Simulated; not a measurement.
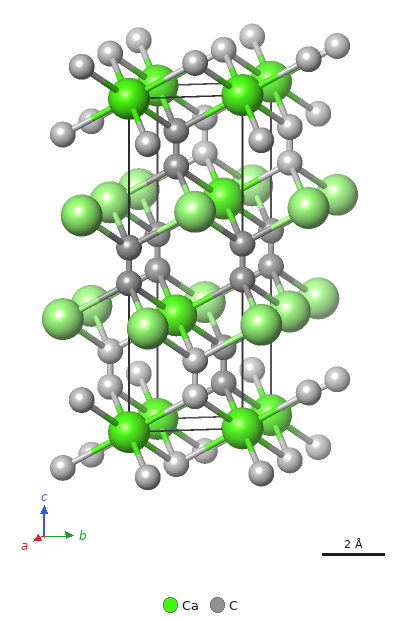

*The input geometry (ball-and-stick view of the cell 3 times as large as that of the calculation, set on its symmetry axes, seen slightly off an axis; neighbours outside the cell are drawn fainter).*

Single-point calculation of CaC₂

CaC₂ (R-3m, 3 atoms in the cell), computed with DFT PBEsol, scalar-relativistic, plane waves, PAW, no spin polarisation.

The structure derives from a Materials Project entry. Figures and captions count atoms from 1; the log counts them from 0 in places.

## Log
```
Engine: dft, x86_64-unknown-linux-gnu
Pseudopotentials: kind: paw
Pseudopotential: Ca, paw, valence charge 10, recommended cutoff 420 eV (normal), Ca.paw
Pseudopotential: C, paw, valence charge 4, recommended cutoff 420 eV (normal), C.paw
Functional definition: PBEsol
  exchange = pbesol_x
  correlation = pbesol_c
Crystal: 3 atoms, lattice volume = 45.880 Å³
Basis set: ecut = 520 eV, 1231 PW (Γ), exchange–correlation on 64×64×64 points (8 copies of the dense FFT grid, shifted against one another)
Bands: 13, of which v1, the nominal top of the filled ones, is band 9 counted from 1 (8 counted from 0)
Symmetry: 12 space group operations
Space group: R-3m (ITA 166), of the structure as read, at distance tolerance 3.6e-5 Å
k-points: 85 of 729
Non-local potential: Ca, projectors of the file, l = 0: 3, l = 1: 2, l = 2: 2
Non-local potential: C, projectors of the file, l = 0: 2, l = 1: 2, l = 2: 1
PAW form: soft (Blöchl's): semilocal exchange-correlation on the pseudo side does not see the compensation charge
PAW frozen core: Ca, regenerated for the run's functional, and the local potential with it (the file was generated under x = pbe(κ = 0.804, μ = 0.2195149727645171), c = pbe(β = 0.06672455060314922))
PAW frozen core: C, regenerated for the run's functional, and the local potential with it (the file was generated under x = pbe(κ = 0.804, μ = 0.2195149727645171), c = pbe(β = 0.06672455060314922))
PAW one-centre angular grid: Ca, 110 points (default); XC on 64 Gauss nodes
PAW one-centre angular grid: C, 110 points (default); XC on 64 Gauss nodes
Initial density: superposition of atomic densities (neutral atoms: chi_scale 0, normalization atom), corrected by the library's trained network
Initial wavefunctions: pseudopotential atomic-orbital guess
Functional: x = pbesol(κ = 0.804, μ = 0.12345679012345678), c = pbesol(β = 0.046)
SCF iter   1: F=—  HF=-2286.341433 eV  |F-HF|=—  |Δ(HF+E_count)|=         —  Δρ=6.02e-3  dr2=1.75e-2  ethr=1.77e-3  ⟨swp⟩=6.4  Hψ=7373  notcnv=0
preconditioner: auto → none  [insulator: Δε(μ)=2.562 eV  Ē_g=15.397 eV  σ=0.050 eV  W_gap=1.00  n_scr=14 (ndim 8)  ℏωp=21.9 eV  f_vac=0.000  D(μ)=0.00/eV (n_scr^D=0)  ε∞_Penn≈3.0]
SCF iter   2: F=—  HF=-2286.336333 eV  |F-HF|=—  |Δ(HF+E_count)|=   5.10e-3  Δρ=1.41e-3  dr2=6.34e-4  ethr=9.71e-5  ⟨swp⟩=2.3  Hψ=2543  notcnv=0
SCF iter   3: F=—  HF=-2286.336824 eV  |F-HF|=—  |Δ(HF+E_count)|=   4.91e-4  Δρ=5.21e-4  dr2=5.94e-5  ethr=3.52e-6  ⟨swp⟩=2.1  Hψ=1781  notcnv=0
SCF iter   4: F=—  HF=-2286.336941 eV  |F-HF|=—  |Δ(HF+E_count)|=   1.17e-4  Δρ=1.52e-4  dr2=5.45e-6  ethr=3.30e-7  ⟨swp⟩=2.0  Hψ=1445  notcnv=0
SCF iter   5: F=—  HF=-2286.336952 eV  |F-HF|=—  |Δ(HF+E_count)|=   1.09e-5  Δρ=2.03e-5  dr2=2.54e-7  ethr=3.03e-8  ⟨swp⟩=2.3  Hψ=1624  notcnv=0
SCF iter   6: F=-2286.336952 eV  HF=-2286.336952 eV  |F-HF|=1.55e-10  |Δ(HF+E_count)|=   2.69e-8  Δρ=4.86e-6  dr2=6.65e-9  ethr=5.56e-10  ⟨swp⟩=6.0  Hψ=5667  notcnv=0
SCF 1 converged in 6 iterations: F = -2286.336952 eV  dr2 = 6.65e-9
  greatest PAW one-centre occupation: 0.996 electrons in one spin orbital (limit 2), on the Ca atom at site 0 (counted from 0), in its partial waves of l = 0
```

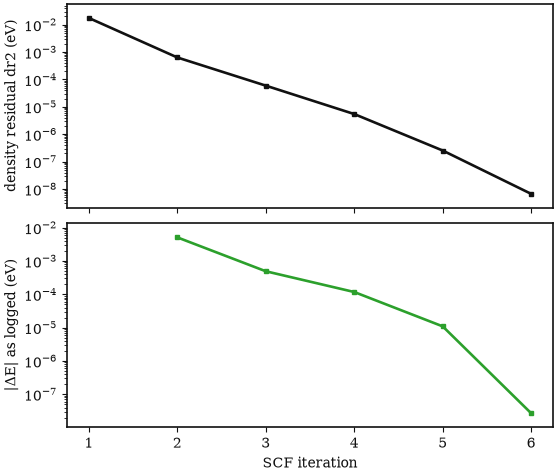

*Convergence of the self-consistent field: density residual dr2 and size of the energy change against the SCF iteration.*

The residual falls at every step.

```
SCF converged after 6 iterations
Free energy (F): -2286.336952 eV
Harris-Foulkes:  -2286.336952 eV  (|F-HF|=1.55e-10)
Internal energy: -2286.336952 eV  (E = F + TS)
E sigma→0 (E₀):  -2286.336952 eV
Fermi energy:    6.793130 eV
--- Per-component energies (eV) ---
  E_band       = -146.226037
  E_kinetic    = 458.059511
  E_local      = -973.376482  (includes V_loc(G=0)·N_el)
  E_nonlocal   = 123.435794
  E_hartree    = 306.582909
  E_xc         = -231.311389
  E_vxc        = -288.907764  (∫ρ·V_xc dr)
  E_paw        = -1027.742074  (= ΣΔE_a)
  E_vpaw       = -78.602187  (= ΣTr[D̂ρ^β])
  E_aug_tail   = 0.000006  (compensation charges beyond the density's cutoff)
  E_ewald      = -942.146224
  E_core_change = 0.160995  (= ΣΔE_core)
  E_smearing   = -0.000000  (= −TS)
  E_closure    = 0.000000  (closes the sum)
  Σ components = -2286.336952   (vs F -2286.336952, Δ=0.00e0)
--- Forces (eV/Å), atoms counted from 1 ---
  atom   1  Ca     0.00000000     0.00000000     0.00000000
  atom   2  C      0.00000000    -0.00000000     8.81176436
  atom   3  C     -0.00000000     0.00000000    -8.81176436
  max |Σ_I F_I| component: 1.78e-15 eV/Å
--- Stress (GPa, compression-positive) ---
        1.790698       0.000000      -0.000000
        0.000000       1.790698      -0.000000
       -0.000000      -0.000000      42.398275
  P = ⅓ Tr σ = 15.3266 GPa (153.266 kbar)
--- Band table (eV; the first three rows and the last of 85) ---
  k-point 0: bands = ["-33.3589", "-14.5531", "-14.3777", "-14.3777", "-7.9818", "2.2191", "3.0688", "3.9036", "3.9036", "8.3796", "8.3796", "9.4582", "10.7630"]
  k-point 1: bands = ["-33.3568", "-14.5532", "-14.4066", "-14.3819", "-7.9278", "2.1162", "3.0071", "3.7918", "3.8094", "8.5737", "8.5996", "9.7061", "10.7665"]
  k-point 2: bands = ["-33.3515", "-14.5562", "-14.4753", "-14.3926", "-7.7908", "1.8293", "2.7869", "3.5350", "3.7451", "9.1123", "9.1317", "10.2980", "10.9754"]
  k-point 84: bands = ["-33.3514", "-14.6738", "-14.4051", "-14.3859", "-7.6097", "0.2536", "2.9583", "3.0525", "5.3902", "10.5354", "11.3642", "11.4148", "11.9148"]
```

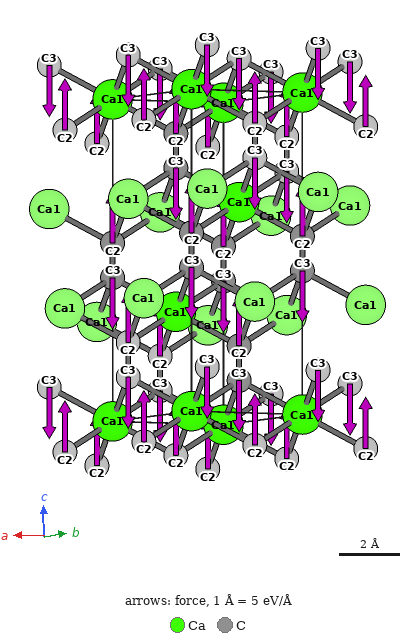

*Forces on the atoms as pink arrows (ball-and-stick view of the cell 3 times as large as that of the calculation, set on its symmetry axes, seen at an oblique angle; neighbours outside the cell are drawn fainter; atoms are numbered from 1 in the order of the input).*

The largest act on C2, C3 (8.81 eV/Å). The geometry is not a stationary point of this energy.

This output came from the following input.

## Input file
```yaml
crystal:
  lattice:
    - [1.9120703688, 1.1039343421, 3.6226114796]
    - [-1.9120703688, 1.1039343421, 3.6226114796]
    - [0.0, -2.2078686843, 3.6226114796]
  atoms:
    - { symbol: Ca, position: [0.0, 0.0, 0.0] }
    - { symbol: C, position: [0.5536046151, 0.5536046151, 0.5536046151] }
    - { symbol: C, position: [0.4463953849, 0.4463953849, 0.4463953849] }
basis:
  ecutwfc: 520.0
kpoints:
  mp_grid: { grid: [9, 9, 9] }
hamiltonian:
  xc: pbesol
scf:
  occupations: { method: gaussian, width: 0.05 }
output:
  forces: true
  stress: true
  eigenvalues: true
```

Launch command:
```bash
dft run input.yaml --threads 1 --pin off --max-ram 2048MiB --backend cpu --events-out ev --progress --plain --runs-dir out
```

## Summary

```json
{"quantity": "outcome", "value": "converged"}
{"quantity": "space group (tolerance 0.01 Å)", "value": "R-3m (166)"}
{"quantity": "electrons treated", "value": "18"}
{"quantity": "free energy", "value": "−2286.3370 eV"}
{"quantity": "Fermi energy", "value": "6.793 eV"}
{"quantity": "gap on the k-point mesh", "value": "2.65 eV"}
{"quantity": "pressure", "value": "15.33 GPa"}
{"quantity": "largest force (length of the vector)", "value": "8.812 eV/Å"}
{"quantity": "hardware", "value": "1 thread of Intel Xeon @ 2.50GHz (Skylake/Cascade Lake), 16 GiB of memory available, shared host"}
{"quantity": "wall time", "value": "3.5 s"}
{"quantity": "peak memory", "value": "0.4 GiB"}
```
